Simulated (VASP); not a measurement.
# Dysprosium: magnetic orders, part 2 of 3

Wanted: the lowest of several collinear orders of Dysprosium. The start is a cell from a database of measured crystal structures.

VASP 6.6.1, plane waves and PAW; the level of theory is named at each step.

Still holding for the runs below: The magnetic state follows from one typed start and may not be the lowest. The k-mesh is coarse for a metal.

So far, largest spin moment in the PAW sphere (μB): step 2 (magnetic order, start order fm, signs ++++) 4.67.

## Step 3: Magnetic order, start order AFM 1, signs ++--

This step: PBE, spin-polarised, from moments of both signs; plane waves and PAW (Dy) (VASP 6.6.1).

Contents of INCAR:

```
SYSTEM = Dy
PREC = Accurate
ENCUT = 410
EDIFF = 1E-06
NELM = 150
ISMEAR = 0
SIGMA = 0.1
LREAL = .FALSE.
ALGO = Normal
GGA = PE
NBANDS = 58
ISPIN = 2
MAGMOM = 5 5 -5 -5
LASPH = .TRUE.
LMAXMIX = 6
AMIX = 0.2
BMIX = 1E-04
AMIX_MAG = 0.8
BMIX_MAG = 1E-04
LORBIT = 11
LWAVE = .FALSE.
LCHARG = .TRUE.
```

Contents of POSCAR:

```
Dy
1.0
    7.1806000000      0.0000000000      0.0000000000
   -1.7951500000      3.1092910072      0.0000000000
    0.0000000000      0.0000000000      5.6475000000
Dy
4
Direct
    0.3333333334      0.3333333333      0.7500000000
    0.8333333334      0.3333333333      0.7500000000
    0.1666666667      0.6666666667      0.2500000000
    0.6666666667      0.6666666667      0.2500000000
```

Contents of KPOINTS:

```
Automatic mesh
0
Gamma
6 6 3
0 0 0
```

The projector-augmented-wave data sets are Dy (PBE family, release 64).

On the command line:

```bash
$ mpirun -np 1 vasp_std
```

What it wrote:

```text
[... set-up lines as in an earlier step ...]
 entering main loop
       N       E                     dE             d eps       ncg     rms          rms(c)
DAV:   1     0.815468772082E+03    0.81547E+03   -0.17146E+04 10346   0.552E+03
DAV:   2     0.248996567316E+03   -0.56647E+03   -0.47205E+03 11736   0.888E+02
DAV:   3     0.285904350043E+02   -0.22041E+03   -0.20750E+03  9072   0.282E+02
DAV:   4    -0.149733117526E+02   -0.43564E+02   -0.40799E+02 12068   0.126E+02
DAV:   5    -0.263130963065E+02   -0.11340E+02   -0.11035E+02 14378   0.647E+01    0.105E+02
DAV:   6    -0.411437952840E+02   -0.14831E+02   -0.66896E+01 10688   0.174E+02    0.176E+02
DAV:   7    -0.395866032270E+02    0.15572E+01   -0.10652E+01 13624   0.240E+01    0.123E+02
DAV:   8    -0.299055482849E+02    0.96811E+01   -0.56474E+01  9144   0.522E+01    0.526E+01
DAV:   9    -0.309741132825E+02   -0.10686E+01   -0.36390E+00 14800   0.178E+01    0.505E+01
DAV:  10    -0.313572525790E+02   -0.38314E+00   -0.11344E+00 14768   0.114E+01    0.377E+01
DAV:  11    -0.315053559267E+02   -0.14810E+00   -0.27589E-01 14712   0.744E+00    0.168E+01
DAV:  12    -0.313190466843E+02    0.18631E+00   -0.92322E-01 12200   0.175E+01    0.158E+01
DAV:  13    -0.314501937996E+02   -0.13115E+00   -0.21271E-01 14544   0.503E+00    0.126E+01
DAV:  14    -0.315166095243E+02   -0.66416E-01   -0.62921E-02 13120   0.485E+00    0.919E+00
DAV:  15    -0.316322661606E+02   -0.11566E+00   -0.87959E-02 11648   0.670E+00    0.539E+00
DAV:  16    -0.316819643183E+02   -0.49698E-01   -0.58139E-02 14672   0.370E+00    0.544E+00
DAV:  17    -0.316689962944E+02    0.12968E-01   -0.18564E-02 14088   0.853E-01    0.545E+00
DAV:  18    -0.316629289162E+02    0.60674E-02   -0.15226E-03 14592   0.357E-01    0.549E+00
DAV:  19    -0.316670479076E+02   -0.41190E-02   -0.38820E-04 13136   0.496E-01    0.554E+00
DAV:  20    -0.316707573107E+02   -0.37094E-02   -0.67161E-04 11176   0.741E-01    0.585E+00
DAV:  21    -0.317018561364E+02   -0.31099E-01   -0.52649E-02 10800   0.753E+00    0.637E+00
DAV:  22    -0.317009660809E+02    0.89006E-03   -0.11655E-01 13304   0.127E+01    0.715E+00
DAV:  23    -0.317120932159E+02   -0.11127E-01   -0.44785E-02 13184   0.747E+00    0.554E+00
DAV:  24    -0.317150886218E+02   -0.29954E-02   -0.92797E-03 13712   0.251E+00    0.544E+00
DAV:  25    -0.317138899813E+02    0.11986E-02   -0.47601E-03 13752   0.288E+00    0.491E+00
DAV:  26    -0.317125781061E+02    0.13119E-02   -0.43791E-03 13680   0.281E+00    0.418E+00
DAV:  27    -0.317123165991E+02    0.26151E-03   -0.29460E-03 14768   0.133E+00    0.391E+00
DAV:  28    -0.317126174354E+02   -0.30084E-03   -0.10121E-03 14648   0.105E+00    0.391E+00
DAV:  29    -0.317130019245E+02   -0.38449E-03   -0.47312E-04 14672   0.720E-01    0.381E+00
DAV:  30    -0.317127437115E+02    0.25821E-03   -0.45397E-04 14192   0.655E-01    0.363E+00
DAV:  31    -0.317133124191E+02   -0.56871E-03   -0.49002E-04 13278   0.104E+00    0.339E+00
DAV:  32    -0.317133320832E+02   -0.19664E-04   -0.15355E-04 14672   0.195E-01    0.327E+00
DAV:  33    -0.317133240447E+02    0.80384E-05   -0.55217E-05 14736   0.133E-01    0.320E+00
DAV:  34    -0.317133565000E+02   -0.32455E-04   -0.38522E-05 12812   0.226E-01    0.310E+00
DAV:  35    -0.317133651707E+02   -0.86707E-05   -0.26377E-05 14388   0.586E-02    0.295E+00
DAV:  36    -0.317133637993E+02    0.13713E-05   -0.36710E-06  6748   0.467E-02    0.286E+00
DAV:  37    -0.317133726122E+02   -0.88129E-05   -0.60445E-06  9302   0.106E-01    0.270E+00
DAV:  38    -0.317134025465E+02   -0.29934E-04   -0.84721E-06 10976   0.133E-01    0.246E+00
DAV:  39    -0.317133930391E+02    0.95074E-05   -0.10284E-05 11998   0.132E-01    0.230E+00
DAV:  40    -0.317133531110E+02    0.39928E-04   -0.24454E-05 10072   0.288E-01    0.212E+00
DAV:  41    -0.317133404661E+02    0.12645E-04   -0.79634E-06  8200   0.871E-02    0.199E+00
DAV:  42    -0.317133445826E+02   -0.41165E-05   -0.99427E-06 11106   0.401E-02    0.184E+00
DAV:  43    -0.317133415496E+02    0.30330E-05   -0.13996E-06  4948   0.311E-02    0.173E+00
DAV:  44    -0.317133420764E+02   -0.52676E-06   -0.17678E-06  5246   0.384E-02
   1 F= -.31713342E+02 E0= -.31666087E+02  d E =-.945104E-01  mag=     0.0000
```

Elapsed: 9.8 min, on 1 MPI rank of Intel Xeon 6975P-C (Granite Rapids), shared host; peak memory 0.4 GiB.

From OUTCAR (step 3):

```text
 Found     32 irreducible k-points:

   NELECT =      80.0000    total number of electrons

 E-fermi :   2.7453

 spin component 1
 k-point     1 :       0.0000    0.0000    0.0000
  band No.  band energies     occupation
    ...
     37       2.5604      0.99554
     38       2.6036      0.97741
     39       2.6105      0.97169
     40       2.6258      0.95449
     41       2.6906      0.78028
     42       3.1044      0.00000
     43       3.3945      0.00000
     44       3.4080      0.00000
     45       3.4800      0.00000
     46       3.5212      0.00000
    ...

 k-point     2 :       0.1667    0.0000    0.0000
  band No.  band energies     occupation
    ...
     37       2.5614      0.99534
     38       2.5958      0.98276
     39       2.6063      0.97533
     40       2.6484      0.91467
     41       2.6754      0.83843
     42       3.1533      0.00000
     43       3.3990      0.00000
     44       3.4131      0.00000
     45       3.4736      0.00000
     46       3.5094      0.00000
    ...

 k-point     3 :       0.3333    0.0000    0.0000
  band No.  band energies     occupation
    ...
     36       2.4817      0.99990
     37       2.5676      0.99402
     38       2.5839      0.98876
     39       2.5950      0.98321
     40       2.6460      0.91994
     41       2.7600      0.41738
     42       3.2655      0.00000
     43       3.4122      0.00000
     44       3.4282      0.00000
     45       3.4558      0.00000
    ...

 k-point     4 :       0.5000    0.0000    0.0000
  band No.  band energies     occupation
    ...
     36       2.4630      0.99997
     37       2.5829      0.98917
     38       2.5829      0.98917
     39       2.5966      0.98223
     40       2.5966      0.98223
     41       3.1249      0.00000
     42       3.1249      0.00000
     43       3.4326      0.00000
     44       3.4326      0.00000
     45       3.4341      0.00000
    ...

  Total        1.0062761      0.7761146      1.6361909      0.1993257     -0.0000000      0.0000000
  in kB       12.7864331      9.8618432     20.7905607      2.5327692     -0.0000000      0.0000000
  external PRESSURE =      14.4796123 kB  Pullay stress =       0.0000000 kB

 POSITION                                       TOTAL-FORCE (eV/Angst)
 -----------------------------------------------------------------------------------
      1.79515      1.03643      4.23562         0.027221      0.015716     -0.000000
      5.38545      1.03643      4.23562         0.027221      0.015716     -0.000000
      0.00000      2.07286      1.41187        -0.027221     -0.015716      0.000000
      3.59030      2.07286      1.41187        -0.027221     -0.015716      0.000000
 -----------------------------------------------------------------------------------
    total drift:                               -0.000001      0.000002     -0.000001

  FREE ENERGIE OF THE ION-ELECTRON SYSTEM (eV)
  ---------------------------------------------------
  free  energy   TOTEN  =       -31.7133420764 eV

  energy  without entropy=      -31.6188316551  energy(sigma->0) =      -31.66608687

 total charge
# of ion       s       p       d       f       tot
--------------------------------------------------
    1        2.166   5.804   0.517   9.298  17.784
    2        2.166   5.804   0.517   9.298  17.784
    3        2.166   5.804   0.517   9.298  17.784
    4        2.166   5.804   0.517   9.298  17.784
--------------------------------------------------
tot          8.664  23.214   2.066  37.191  71.136

 magnetization (x)
# of ion       s       p       d       f       tot
--------------------------------------------------
    1        0.013  -0.053   0.077   4.547   4.584
    2        0.013  -0.053   0.077   4.547   4.584
    3       -0.013   0.053  -0.077  -4.547  -4.584
    4       -0.013   0.053  -0.077  -4.547  -4.584
--------------------------------------------------
tot          0.000   0.000   0.000   0.000   0.000

[... 9 parts as in an earlier step ...]

[... 4 further parts left out ...]
```

This step gave:

| Item | Value |
| --- | --- |
| electronic cycles | 44 |
| free energy (TOTEN) | -31.71 eV |
| energy at zero smearing | -31.67 eV |
| Fermi energy | 2.745 eV |

Spin moment in the PAW sphere by atom:

```csv
atom,spin moment in the PAW sphere (μB)
Dy1,4.58
Dy2,4.58
Dy3,-4.58
Dy4,-4.58
```

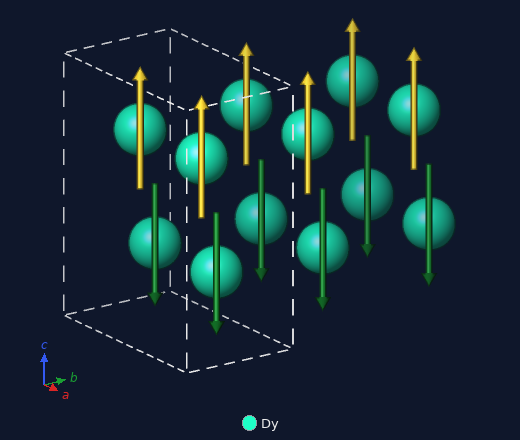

Spin moment in the PAW sphere as arrows, the longest 4.58 μB. Up and down stand for the sign. Arrows give size and sign along the axis of quantisation, drawn up and down the page. The two directions have two colours. 1×3×1 cells are drawn.

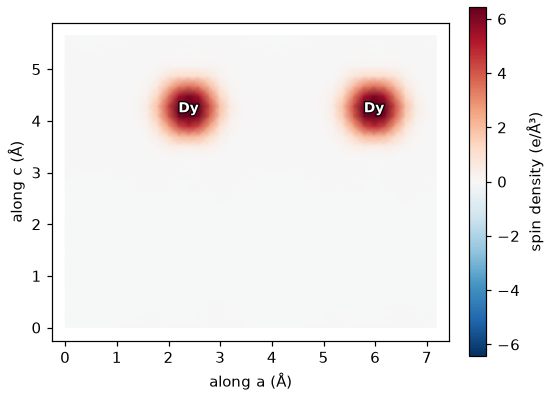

Spin density in the ac plane at fractional y = 0.333, with atoms of Dy within 0.2 Å of it.

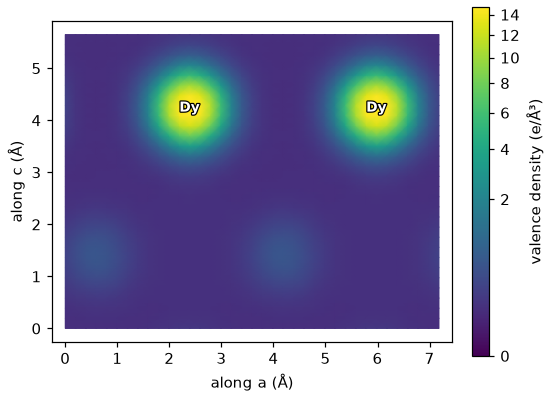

Valence density in the ac plane at fractional y = 0.333, with atoms of Dy within 0.2 Å of it. It is the smooth field of the valence electrons, not physical close to the nuclei. The colour scale is stretched toward low values.

The largest moment at the end is 4.58 μB, and the moments of the cell sum to 0.00 μB.

## Step 4: Magnetic order, start order AFM 2, signs +--+

Changes to INCAR since step 3:

```diff
@@ -12,3 +12,3 @@
 ISPIN = 2
-MAGMOM = 5 5 -5 -5
+MAGMOM = 5 -5 -5 5
 LASPH = .TRUE.
@@ -21,2 +21,2 @@
 LWAVE = .FALSE.
-LCHARG = .TRUE.
+LCHARG = .FALSE.
```

POSCAR is that of step 3.

KPOINTS is that of step 3.

On the command line:

```bash
$ mpirun -np 1 vasp_std
```

What it wrote:

```text
[... set-up lines as in an earlier step ...]
 entering main loop
       N       E                     dE             d eps       ncg     rms          rms(c)
DAV:   1     0.818295705571E+03    0.81830E+03   -0.17112E+04 10412   0.546E+03
DAV:   2     0.249072711080E+03   -0.56922E+03   -0.47459E+03 11688   0.883E+02
DAV:   3     0.278750708468E+02   -0.22120E+03   -0.20838E+03  9056   0.278E+02
DAV:   4    -0.150249827901E+02   -0.42900E+02   -0.40023E+02 12082   0.126E+02
[...]
DAV:  40    -0.317065332858E+02    0.13213E-05   -0.26806E-06  6374   0.508E-02    0.804E-01
DAV:  41    -0.317065310297E+02    0.22561E-05   -0.38757E-06  7258   0.776E-02    0.476E-01
DAV:  42    -0.317065309150E+02    0.11473E-06   -0.50833E-06  7682   0.417E-02
   1 F= -.31706531E+02 E0= -.31658147E+02  d E =-.967671E-01  mag=    -0.0000
```

Elapsed: 8.9 min, on 1 MPI rank; peak memory 0.4 GiB.

OUTCAR, selected parts (step 4):

```text
  Total        0.6825118      0.3946138      1.5388251      0.2493270      0.0000000      0.0000000
  in kB        8.6724616      5.0142325     19.5533640      3.1681194      0.0000000      0.0000000
  external PRESSURE =      11.0800194 kB  Pullay stress =       0.0000000 kB

 POSITION                                       TOTAL-FORCE (eV/Angst)
 -----------------------------------------------------------------------------------
      1.79515      1.03643      4.23562         0.027591      0.015930     -0.000000
      5.38545      1.03643      4.23562         0.027591      0.015930     -0.000000
      0.00000      2.07286      1.41187        -0.027591     -0.015930      0.000000
      3.59030      2.07286      1.41187        -0.027591     -0.015930      0.000000
 -----------------------------------------------------------------------------------
    total drift:                               -0.000001      0.000002     -0.000001

  FREE ENERGIE OF THE ION-ELECTRON SYSTEM (eV)
  ---------------------------------------------------
  free  energy   TOTEN  =       -31.7065309150 eV

  energy  without entropy=      -31.6097637731  energy(sigma->0) =      -31.65814734

 magnetization (x)
# of ion       s       p       d       f       tot
--------------------------------------------------
    1        0.015  -0.054   0.073   4.547   4.580
    2       -0.015   0.054  -0.073  -4.547  -4.580
    3       -0.015   0.054  -0.073  -4.547  -4.580
    4        0.015  -0.054   0.073   4.547   4.580
--------------------------------------------------
tot          0.000   0.000   0.000   0.000   0.000

[... 2 parts as in an earlier step ...]

[... 1 further part left out ...]
[key lines of the parts left out:]
E-fermi :   2.7609
```

The largest moment at the end is 4.58 μB, and the moments of the cell sum to 0.00 μB.

## Step 5: Magnetic order, start order AFM 3, signs +-+-

Changes to INCAR since step 4:

```diff
@@ -12,3 +12,3 @@
 ISPIN = 2
-MAGMOM = 5 -5 -5 5
+MAGMOM = 5 -5 5 -5
 LASPH = .TRUE.
```

POSCAR is that of step 4.

KPOINTS is that of step 4.

On the command line:

```bash
$ mpirun -np 1 vasp_std
```

What it wrote:

```text
[... set-up lines as in an earlier step ...]
 entering main loop
       N       E                     dE             d eps       ncg     rms          rms(c)
DAV:   1     0.820748614190E+03    0.82075E+03   -0.17099E+04 10388   0.552E+03
DAV:   2     0.249392719326E+03   -0.57136E+03   -0.47764E+03 11784   0.895E+02
DAV:   3     0.283909272320E+02   -0.22100E+03   -0.20855E+03  9038   0.281E+02
DAV:   4    -0.149406208724E+02   -0.43332E+02   -0.40398E+02 12130   0.125E+02
[...]
DAV:  57    -0.317246528018E+02   -0.38489E-05   -0.16935E-05 12708   0.172E-01    0.815E-02
DAV:  58    -0.317246542780E+02   -0.14762E-05   -0.43016E-06  7464   0.529E-02    0.625E-02
DAV:  59    -0.317246547393E+02   -0.46129E-06   -0.15159E-06  5268   0.694E-02
   1 F= -.31724655E+02 E0= -.31673640E+02  d E =-.102029E+00  mag=    -0.0000
```

Elapsed: 13 min, on 1 MPI rank; peak memory 0.41 GiB.

From OUTCAR (step 5):

```text
  Total        0.5426789      0.8355354      1.3778206     -0.2536211     -0.0000000      0.0000000
  in kB        6.8956500     10.6168841     17.5075313     -3.2226833     -0.0000000      0.0000000
  external PRESSURE =      11.6733552 kB  Pullay stress =       0.0000000 kB

 POSITION                                       TOTAL-FORCE (eV/Angst)
 -----------------------------------------------------------------------------------
      1.79515      1.03643      4.23562        -0.048188     -0.027822      0.000000
      5.38545      1.03643      4.23562        -0.048188     -0.027822      0.000000
      0.00000      2.07286      1.41187         0.048188      0.027822      0.000000
      3.59030      2.07286      1.41187         0.048188      0.027822      0.000000
 -----------------------------------------------------------------------------------
    total drift:                               -0.000001      0.000002     -0.000001

  FREE ENERGIE OF THE ION-ELECTRON SYSTEM (eV)
  ---------------------------------------------------
  free  energy   TOTEN  =       -31.7246547393 eV

  energy  without entropy=      -31.6226256696  energy(sigma->0) =      -31.67364020

 magnetization (x)
# of ion       s       p       d       f       tot
--------------------------------------------------
    1        0.013  -0.051   0.071   4.539   4.572
    2       -0.013   0.051  -0.071  -4.539  -4.572
    3        0.013  -0.051   0.071   4.539   4.572
    4       -0.013   0.051  -0.071  -4.539  -4.572
--------------------------------------------------
tot          0.000   0.000   0.000   0.000   0.000

[... 2 parts as in an earlier step ...]

[... 1 further part left out ...]
[key lines of the parts left out:]
E-fermi :   2.7650
```

The largest moment at the end is 4.57 μB, and the moments of the cell sum to 0.00 μB.

## Step 6: The series together

Times are for 1 MPI rank of Intel Xeon 6975P-C (Granite Rapids), shared host. The runs compared:

```csv
no.,start order,energy at zero smearing (eV),"moment of the cell, from the last line of the log (μB)",time,memory (GiB)
1,fm,-31.36,19.59,12 min,0.41
2,afm 1,-31.67,0,9.8 min,0.4
3,afm 2,-31.66,0,8.9 min,0.4
4,afm 3,-31.67,0,13 min,0.41
```

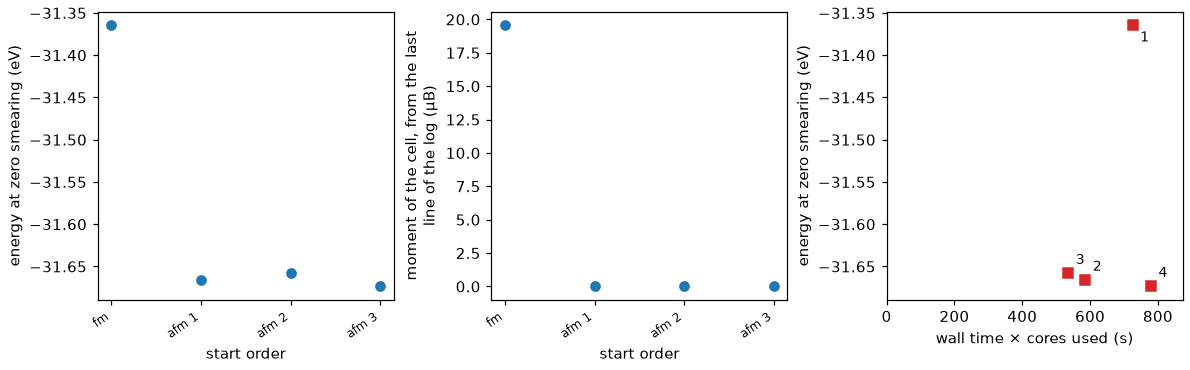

The series as plots; the last panel sets the first result against cost, with the runs numbered as in the table.

(Continued in part 3 of 3.)

[Lines on the potential files, build, host, timing and source positions are cut from VASP's logs without a mark.]

[Logs are printed without paths, hosts, clocks, repeated set-up lines and the standing remarks that a program may print on its own settings, such as how far it seeks lower states.]

[Hosts, paths, dates, database ids (printed as entryN), source tags and the programs' standing remarks are cut or masked in the printed files.]

[Runs that stopped without an error message from VASP are left out.]

[In band tables of VASP the shares of atoms and orbitals are scaled to a sum of 1 inside the atoms' spheres.]
